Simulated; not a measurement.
**BaTe (Fm-3m): phonons at finite temperature**

Wanted: self-consistent phonon frequencies, thermal pressure and a stability verdict for BaTe.

Calculated with an electronic-structure code; DFT PBE, scalar-relativistic, plane waves, PAW; PAW set soft_1.

The database entry behind the starting cell differs from later determinations by our own check (about 2.5 % short), so it need not match the best structure at ambient conditions.

### Step 1. The structure

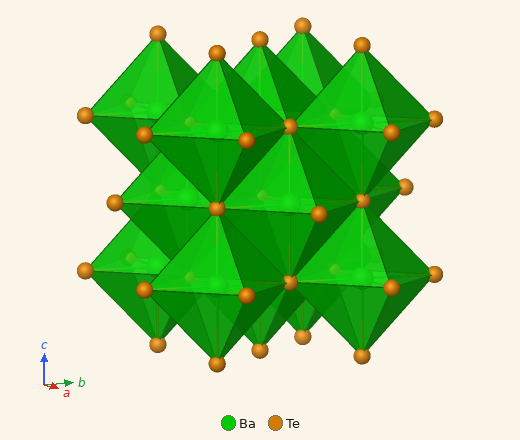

The starting structure, seen slightly off an axis (barium green, tellurium orange). This picture shows the conventional cell, with its axes. Some periodic images of atoms are drawn too.

### Step 2. Probe on a coarse mesh

Before spending time, one coarse run tells the gap and the pressure of the starting cell.

input.yaml reads:

```yaml
crystal:
  lattice:
    - [0.0, 3.41, 3.41]
    - [3.41, 0.0, 3.41]
    - [3.41, 3.41, 0.0]
  atoms:
    - { symbol: Ba, position: [0.0, 0.0, 0.0] }
    - { symbol: Te, position: [0.5, 0.5, 0.5] }
kpoints:
  mp_grid: { grid: [4, 4, 4] }
hamiltonian:
  xc: pbe
  pseudopotentials: { kind: paw, paw: { folder: soft_1 } }
scf:
  occupations: { method: gaussian, width: 0.1 }
  lower_state_search: "off"
output:
  forces: true
  stress: true
  eigenvalues: true
```

Launch:

```console
$ dft run input.yaml --threads 8 --pin off --max-ram 16384MiB --backend cpu --events-out ev --progress --plain --runs-dir out
```

Numbers of over 12 decimals in the logs are rounded to 6 here.

Output:

```text
Engine: dft, aarch64-unknown-linux-gnu
Pseudopotentials: kind: paw
Pseudopotential: Ba, paw, valence charge 10, recommended cutoff 420 eV (normal), soft_1/Ba.paw
Pseudopotential: Te, paw, valence charge 16, recommended cutoff 420 eV (normal), soft_1/Te.paw
Functional definition: PBE
  parameter kappa = 0.804
  parameter beta = 0.066725
  exchange = pbe_x(kappa = kappa, mu = beta*pi^2/3)
  correlation = pbe_c(beta = beta)
Crystal: 2 atoms, lattice volume = 79.304 Å³
Basis set: ecut = 420 eV, 1471 PW (Γ), exchange–correlation on 72×72×72 points (8 copies of the dense FFT grid, shifted against one another)
Bands: 17, of which v1, the nominal top of the filled ones, is band 13 counted from 1 (12 counted from 0)
Symmetry: 48 space group operations
Space group: Fm-3m (ITA 225), of the structure as read, at distance tolerance 4.3e-5 Å
k-points: 8 of 64
Non-local potential: Ba, projectors of the file, l = 0: 3, l = 1: 2, l = 2: 2, l = 3: 2
Non-local potential: Te, projectors of the file, l = 0: 2, l = 1: 2, l = 2: 2, l = 3: 1
PAW form: soft (Blöchl's): semilocal exchange-correlation on the pseudo side does not see the compensation charge
PAW one-centre angular grid: Ba, 194 points (default); XC on 64 Gauss nodes
PAW one-centre angular grid: Te, 590 points (default); XC on 64 Gauss nodes
Initial density: superposition of atomic densities (chi_scale 0.1, normalization cell, long waves kept (reshape's long-wave potential 0.00 eV rms))
Initial wavefunctions: pseudopotential atomic-orbital guess
Functional: x = pbe(κ = 0.804, μ = 0.219515), c = pbe(β = 0.066725)
SCF iter   1: F=—  HF=-12933.811230 eV  |F-HF|=—  |Δ(HF+E_count)|=         —  Δρ=2.97e-2  dr2=1.55e0  ethr=3.10e-3  ⟨swp⟩=9.8  Hψ=956  notcnv=0
preconditioner: auto → none  [insulator: Δε(μ)=0.558 eV  Ē_g=11.229 eV  σ=0.100 eV  W_gap=1.00  n_scr=14 (ndim 8)  ℏωp=15.6 eV  f_vac=0.000  D(μ)=0.00/eV (n_scr^D=0)  ε∞_Penn≈2.9]
SCF iter   2: F=—  HF=-12933.288786 eV  |F-HF|=—  |Δ(HF+E_count)|=   5.22e-1  Δρ=1.09e-2  dr2=1.63e-1  ethr=3.10e-3  ⟨swp⟩=4.1  Hψ=401  notcnv=0
SCF iter   3: F=—  HF=-12933.274322 eV  |F-HF|=—  |Δ(HF+E_count)|=   1.45e-2  Δρ=5.50e-3  dr2=2.48e-2  ethr=6.29e-4  ⟨swp⟩=2.8  Hψ=209  notcnv=0
SCF iter   4: F=—  HF=-12933.286846 eV  |F-HF|=—  |Δ(HF+E_count)|=   1.25e-2  Δρ=5.67e-4  dr2=2.27e-4  ethr=9.54e-5  ⟨swp⟩=2.0  Hψ=181  notcnv=0
SCF iter   5: F=—  HF=-12933.286981 eV  |F-HF|=—  |Δ(HF+E_count)|=   1.35e-4  Δρ=1.14e-4  dr2=5.26e-6  ethr=8.75e-7  ⟨swp⟩=2.0  Hψ=207  notcnv=0
SCF iter   6: F=—  HF=-12933.286984 eV  |F-HF|=—  |Δ(HF+E_count)|=   2.95e-6  Δρ=1.43e-5  dr2=1.12e-7  ethr=2.02e-8  ⟨swp⟩=2.0  Hψ=193  notcnv=0
SCF iter   7: F=-12933.286984 eV  HF=-12933.286984 eV  |F-HF|=1.90e-9  |Δ(HF+E_count)|=   1.31e-7  Δρ=1.11e-6  dr2=8.93e-10  ethr=3.85e-10  ⟨swp⟩=8.6  Hψ=721  notcnv=0
SCF 1 converged in 7 iterations: F = -12933.286984 eV  dr2 = 8.93e-10
  greatest PAW one-centre occupation: 0.998 electrons in one spin orbital (limit 2), on the Te atom at site 1 (counted from 0), in its partial waves of l = 2
SCF converged after 7 iterations
Free energy (F): -12933.286984 eV
Harris-Foulkes:  -12933.286984 eV  (|F-HF|=1.90e-9)
Internal energy: -12933.286984 eV  (E = F + TS)
E sigma→0 (E₀):  -12933.286984 eV
Fermi energy:    7.952141 eV
--- Per-component energies (eV) ---
  E_band       = -311.447983
  E_kinetic    = 334.019716
  E_local      = -2160.472355  (includes V_loc(G=0)·N_el)
  E_nonlocal   = 161.367865
  E_hartree    = 1014.359941
  E_xc         = -321.226071
  E_vxc        = -230.930128  (∫ρ·V_xc dr)
  E_paw        = -9870.088088  (= ΣΔE_a)
  E_vpaw       = -444.153086  (= ΣTr[D̂ρ^β])
  E_aug_tail   = 0.000086  (compensation charges beyond the density's cutoff)
  E_ewald      = -2091.248078
  E_smearing   = -0.000000  (= −TS)
  E_closure    = -0.000000  (closes the sum)
  Σ components = -12933.286984   (vs F -12933.286984, Δ=0.00e0)
--- Forces (eV/Å), atoms counted from 1 ---
  atom   1  Ba    -0.00000000     0.00000000     0.00000000
  atom   2  Te     0.00000000     0.00000000    -0.00000000
  max |Σ_I F_I| component: 3.37e-29 eV/Å
--- Stress (GPa, compression-positive) ---
        3.896083       0.000000       0.000000
        0.000000       3.896083      -0.000000
        0.000000      -0.000000       3.896083
  P = ⅓ Tr σ = 3.8961 GPa (38.961 kbar)
--- Band table (eV; the first three rows and the last of 8) ---
  k-point 0: bands = [... 9 lower, -2.4141, 7.2418, 7.2418, 7.2418, 10.1972, 10.1972, 10.1972, 10.5520]
  k-point 1: bands = [... 9 lower, -1.8937, 5.8026, 6.5125, 6.5125, 10.3924, 10.9516, 10.9516, 12.5291]
  k-point 2: bands = [... 9 lower, -1.4297, 4.8613, 6.0200, 6.0200, 11.4711, 12.2728, 12.3834, 12.3834]
  k-point 7: bands = [... 9 lower, -1.8915, 5.8748, 6.3265, 6.3265, 10.7825, 10.7825, 12.3710, 12.7487]
```

The job ended after 0.76 s (8 threads of Arm Neoverse V2, shared host; peak memory 0.36 GiB).

The column dr2 measures how far the density is from self-consistency, as an energy; F and HF (Harris–Foulkes) agree once it is small.

A gap read on the k-mesh alone can miss the band edges.

This step gave:

| Quantity | Value |
| --- | --- |
| pressure | 3.896 GPa |
| gap on the k-mesh | 1.421 eV |
| volume per atom | 39.65 Å³/atom |

The start is under 3.9 GPa at this level and looks like an insulator or semiconductor on this mesh.

### Step 3. Finding the static equilibrium

Phonons are second derivatives about a minimum, so cell and atoms are relaxed first, inside the symmetry of the start.

input.yaml, the sections that differ from step 2:

```yaml
kpoints:
  mp_grid: { grid: [8, 8, 8] }
scf:
  occupations: { method: gaussian, width: 0.02 }
  lower_state_search: "off"
output:
  forces: true
  stress: true
  eigenvalues: true
  write_density: true
  write_potential: true
  elf: true
  volumetric_format: npy
relax:
  adjacent_minimum: "off"
  f_tol: 0.005
  max_steps: 80
  cell: { stress_tol: 0.05 }
# crystal, hamiltonian: as in step 2
```

Output:

```text
[...]
Crystal: 2 atoms, lattice volume = 79.304 Å³
Basis set: ecut = 420 eV, 1471 PW (Γ), exchange–correlation on 72×72×72 points (8 copies of the dense FFT grid, shifted against one another)
Bands: 17, of which v1, the nominal top of the filled ones, is band 13 counted from 1 (12 counted from 0)
Symmetry: 48 space group operations
[...]
k-points: 29 of 512
[...]
SCF iter   1: F=—  HF=-12933.837902 eV  |F-HF|=—  |Δ(HF+E_count)|=         —  Δρ=3.00e-2  dr2=1.59e0  ethr=3.10e-3  ⟨swp⟩=9.9  Hψ=3674  notcnv=0
[...]
SCF iter   7: F=-12933.298191 eV  HF=-12933.298191 eV  |F-HF|=1.91e-9  |Δ(HF+E_count)|=   1.37e-7  Δρ=1.10e-6  dr2=8.76e-10  ethr=3.85e-10  ⟨swp⟩=12.3  Hψ=3977  notcnv=0
SCF 1 converged in 7 iterations: F = -12933.298191 eV  dr2 = 8.76e-10
[...]
relax step   1: F+E_penalty+E_count = -12933.29819128 eV  Δ(F+E_penalty+E_count) = +0.000e0 eV  max|allowed force component| = 2.199e-29 eV/Å  Δτ_max = 0.0000 Å  P = +3.813 GPa  Ω = 79.304 Å³  (7 SCF iters, dr2 threshold 1.00e-7 eV, accepted)
Crystal: 2 atoms, lattice volume = 89.230 Å³
Basis set: ecut = 420 eV, 1807 PW (Γ), exchange–correlation on 72×72×72 points (8 copies of the dense FFT grid, shifted against one another)
[...]
iter 1 solved again at ethr=1.23e-4 eV; its pass at ethr=3.10e-3 eV (dr2=3.19e-2 eV) is discarded
[...]
SCF iter   6: F=-12933.391952 eV  HF=-12933.391952 eV  |F-HF|=7.29e-9  |Δ(HF+E_count)|=   3.78e-7  Δρ=3.23e-6  dr2=1.09e-8  ethr=7.69e-10  ⟨swp⟩=12.1  Hψ=3816  notcnv=0
SCF 2 converged in 6 iterations: F = -12933.391952 eV  dr2 = 1.09e-8
relax step   2: F+E_penalty+E_count = -12933.39195168 eV  Δ(F+E_penalty+E_count) = -9.376e-2 eV  max|allowed force component| = 9.499e-30 eV/Å  Δτ_max = 0.0000 Å  P = -0.329 GPa  Ω = 89.230 Å³  energy of the carried Pulay correction = -1.165e-3 eV  (6 SCF iters, dr2 threshold 2.00e-7 eV, accepted)
Crystal: 2 atoms, lattice volume = 88.353 Å³
Basis set: ecut = 420 eV, 1759 PW (Γ), exchange–correlation on 72×72×72 points (8 copies of the dense FFT grid, shifted against one another)
[...]
SCF iter   4: F=-12933.393105 eV  HF=-12933.393105 eV  |F-HF|=5.57e-9  |Δ(HF+E_count)|=   2.88e-6  Δρ=7.95e-6  dr2=7.52e-8  ethr=7.69e-10  ⟨swp⟩=8.6  Hψ=3800  notcnv=0
SCF 3 converged in 4 iterations: F = -12933.393105 eV  dr2 = 7.52e-8
relax step   3: F+E_penalty+E_count = -12933.39310532 eV  Δ(F+E_penalty+E_count) = -1.154e-3 eV  max|allowed force component| = 6.607e-30 eV/Å  Δτ_max = 0.0000 Å  P = -0.055 GPa  Ω = 88.353 Å³  energy of the carried Pulay correction = -1.069e-3 eV  (4 SCF iters, dr2 threshold 2.00e-7 eV, accepted)
[...]
relax step   4: F+E_penalty+E_count = -12933.39315299 eV  Δ(F+E_penalty+E_count) = -4.767e-5 eV  max|allowed force component| = 6.672e-30 eV/Å  Δτ_max = 0.0000 Å  P = -0.004 GPa  Ω = 88.192 Å³  energy of the carried Pulay correction = -1.051e-3 eV  (4 SCF iters, dr2 threshold 7.65e-9 eV, accepted)
[...]
SCF iter   5: F=-12933.393945 eV  HF=-12933.393945 eV  |F-HF|=1.47e-10  |Δ(HF+E_count)|=   8.67e-8  Δρ=2.24e-7  dr2=1.09e-11  ethr=1.00e-12  ⟨swp⟩=5.4  Hψ=2627  notcnv=0
SCF 5 converged in 5 iterations: F = -12933.393945 eV  dr2 = 1.09e-11
relax step   5: F+E_penalty+E_count = -12933.39394505 eV  Δ(F+E_penalty+E_count) = -7.921e-4 eV  max|allowed force component| = 9.861e-30 eV/Å  Δτ_max = 0.0000 Å  P = -0.014 GPa  Ω = 88.192 Å³  stress off target by 1.36e-2 GPa  SCF on the basis re-selected at this cell (its energy is not comparable with the rows above)  (5 SCF iters)
basis re-selected at this cell: Δ(F+E_penalty+E_count) = -7.921e-4 eV, ΔP = -0.010 GPa vs the last step (what re-selecting the basis moved, of the pressure what is left beyond the Pulay correction that the steps carried, after the strain that the cell walked since its last selection, with what the two solves' SCF thresholds leave and, on support functions, any second-order correction that the steps lacked; it is no m [...]
SCF converged after 5 iterations
Free energy (F): -12933.393945 eV
[...]
Internal energy: -12933.393945 eV  (E = F + TS)
E sigma→0 (E₀):  -12933.393945 eV
Fermi energy:    6.933966 eV
[...]
--- Stress (GPa, compression-positive) ---
       -0.013587      -0.000000      -0.000000
       -0.000000      -0.013587      -0.000000
       -0.000000      -0.000000      -0.013587
  P = ⅓ Tr σ = -0.0136 GPa (-0.136 kbar)
--- Band table (eV; the first three rows and the last of 29) ---
  k-point 0: bands = [... 9 lower, -3.3245, 6.1062, 6.1062, 6.1062, 8.9745, 9.1268, 9.1268, 9.1268]
  k-point 1: bands = [... 9 lower, -3.2231, 5.6278, 5.9009, 5.9009, 9.1072, 9.3088, 9.3088, 9.6390]
  k-point 2: bands = [... 9 lower, -2.9878, 4.8287, 5.5102, 5.5102, 9.2556, 9.7970, 9.7970, 10.8521]
  k-point 28: bands = [... 9 lower, -2.9503, 4.9269, 5.2332, 5.2332, 9.6290, 9.6290, 10.9118, 11.1904]
--- Relaxed structure (4 steps of the walk, 4 accepted, 1 SCFs on fresh bases) ---
  F+E_penalty+E_count = -12933.39394505 eV   max|allowed force component| = 9.861e-30 eV/Å   (the final SCF, on the basis selected at the relaxed cell)
  cell:  # Å, volume = 88.1915 Å³
    - [0, 3.532908, 3.532908]
    - [3.532908, 0, 3.532908]
    - [3.532908, 3.532908, 0]
  atoms:
    - { symbol: Ba, position: [0, 0, 0] }
    - { symbol: Te, position: [0.5, 0.5, 0.5] }
```

Elapsed: 2.8 s, on 8 threads; peak memory 0.45 GiB; 15 s of CPU time.

Relaxation path:

| step | energy less that of the first step (eV) | largest force component (eV/Å) | pressure (GPa) | volume (Å³) |
| --- | --- | --- | --- | --- |
| 1 | 0.0000 | 0.0000 | 3.81 | 79.30 |
| 2 | -0.0938 | 0.0000 | -0.33 | 89.23 |
| 3 | -0.0949 | 0.0000 | -0.06 | 88.35 |
| 4 | -0.0950 | 0.0000 | 0.00 | 88.19 |
| 5* | -0.0958 | 0.0000 | -0.01 | 88.19 |

Relaxation steps marked * repeat the geometry before them on a plane-wave basis chosen anew for their cell, so energy and pressure can jump there.

Forces are held to the 48 operations that the run works with; a distortion that breaks them can't arise in this run.

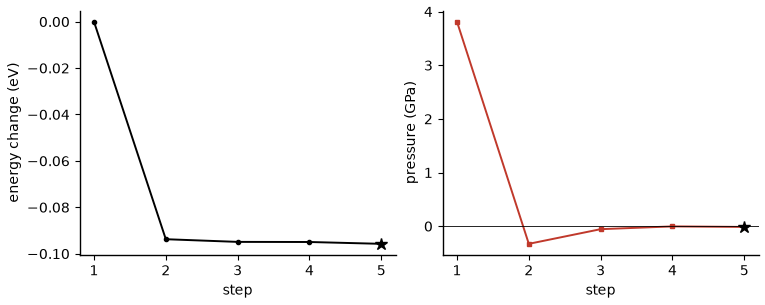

Energy and pressure along the relaxation. Stars mark steps on a basis chosen anew.

| conventional cell, symmetrised | before | after | change |
| --- | --- | --- | --- |
| a (Å) | 6.820 | 7.066 | +3.6 % |
| b (Å) | 6.820 | 7.066 | +3.6 % |
| c (Å) | 6.820 | 7.066 | +3.6 % |
| volume (Å³/atom) | 39.65 | 44.10 | +11.2 % |

The relaxed structure:

```xyz
2
Lattice="0.0000 3.5329 3.5329 3.5329 0.0000 3.5329 3.5329 3.5329 0.0000" Properties=species:S:1:pos:R:3 pbc="T T T"
Ba    0.0000    0.0000    0.0000
Te    3.5329    3.5329    3.5329
```

This step gave:

```
pressure          : -0.01359 GPa
gap on the k-mesh : 1.656 eV
volume per atom   : 44.10 Å³/atom
```

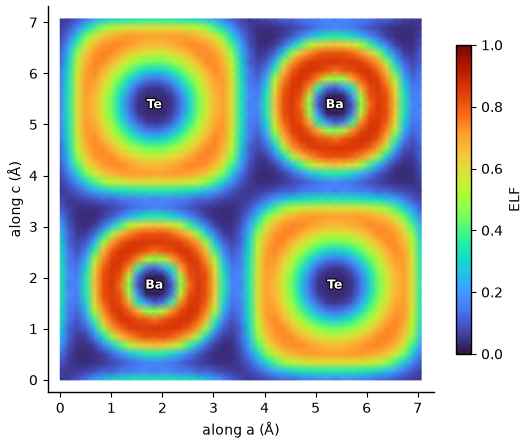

ELF in the ac plane of the conventional cell at fractional y = 0.000, with atoms of Ba and Te within 0.2 Å of it. It is the smooth field of the valence electrons, not physical close to the nuclei. The map starts off the cell's origin, so that atoms lie inside it.

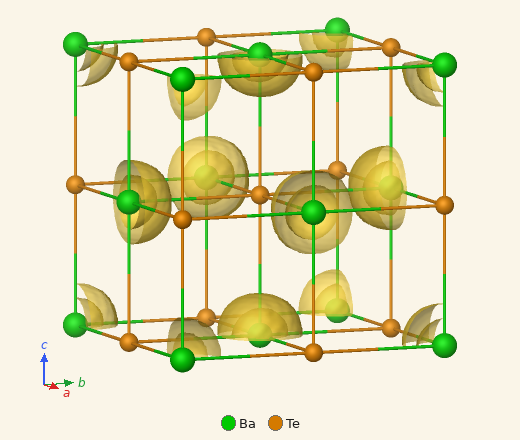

Surface of ELF = 0.79.

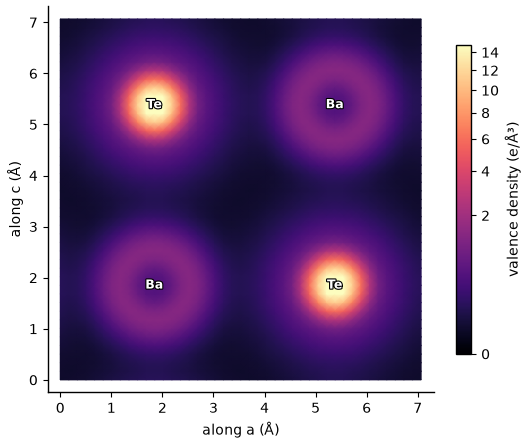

Valence density in the ac plane of the conventional cell at fractional y = 0.000, with atoms of Ba and Te within 0.2 Å of it. It is the smooth field of the valence electrons, not physical close to the nuclei. The map starts off the cell's origin, so that atoms lie inside it. The colour scale is stretched toward low values.

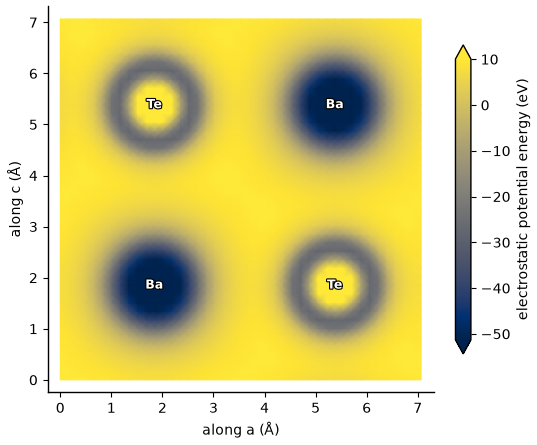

Electrostatic potential energy in the ac plane of the conventional cell at fractional y = 0.000, with atoms of Ba and Te within 0.2 Å of it. With pseudopotentials it is smooth inside the atoms' cores, unlike the true potential. The map starts off the cell's origin, so that atoms lie inside it.

The relaxation ends with a pressure of -0.01 GPa.

(Continued in part 2 of 4.)

[Logs are printed without paths, hosts, clocks, repeated set-up lines and the standing remarks that a program may print on its own settings, such as how far it seeks lower states.]

[Hosts, paths, dates, database ids (printed as entryN), source tags and the programs' standing remarks are cut or masked in the printed files.]

[A step with changed settings may run another functional than the one named; its input shows which.]
